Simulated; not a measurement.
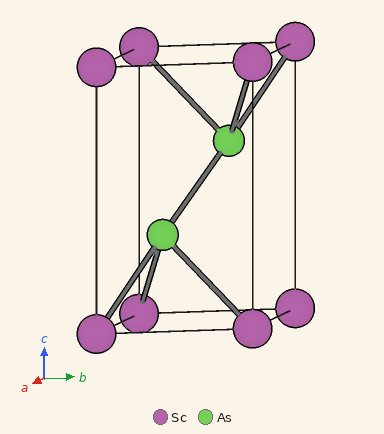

A ball-and-stick rendering, viewed slightly off an axis. One conventional unit cell is framed, with atoms on its boundary repeated. Cell: a = 3.49 Å, b = 3.49 Å, c = 5.81 Å, α = 90.00°, β = 90.00°, γ = 120.00°.

The structure comes from a structure type filled with these elements by a generator (whether the compound takes this form wasn't checked). Earlier steps of the study may have refined or changed the cell and positions. The program was used for an electronic-structure calculation on it.

**Caption:**

The structure is one of ScAs$_{2}$. The atoms follow space group P-3m1 (No. 164); the Bravais lattice is primitive hexagonal. With Z = 1, the cell contains 1 Sc, 2 As. The coordination, counted out to bonding distance, is Sc 6 and As 6.

Electronic-structure method: DFT PBE, scalar-relativistic, plane waves, PAW. Parameters: a 420 eV plane-wave basis, 18×18×8 k-mesh, Gaussian smearing of 0.1 eV, no spin polarisation.

**Is it conducting or gapped at this level?**

A metal: bands cross the Fermi level.

**What does a Bader analysis give?**

Sc +1.37 e; As -0.68 e.

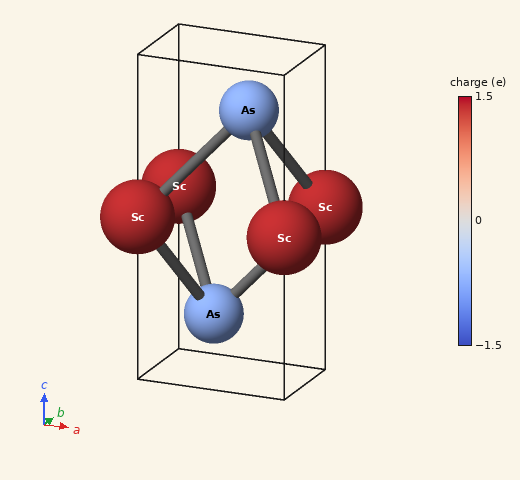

The atoms coloured by those charges. The run's cell of 3 atoms is drawn, so axes and origin can differ from the first picture.

**Is the structure relaxed at this level of theory?**

Yes. All forces vanish to within 0.01 eV/Å. The pressure is 0.0 GPa, close to zero.

A run of the PBE single point behind this (3 atoms in its input) took 65 s (wall time) on one thread of AMD EPYC 7R32 (Zen 2), with a peak memory of 0.81 GiB. The command was `dft run input.yaml --threads 1 --pin off --max-ram 2560MiB --backend cpu --events-out ev --progress --plain --runs-dir out`. The host was shared, so the time is rough. The program was a development build.
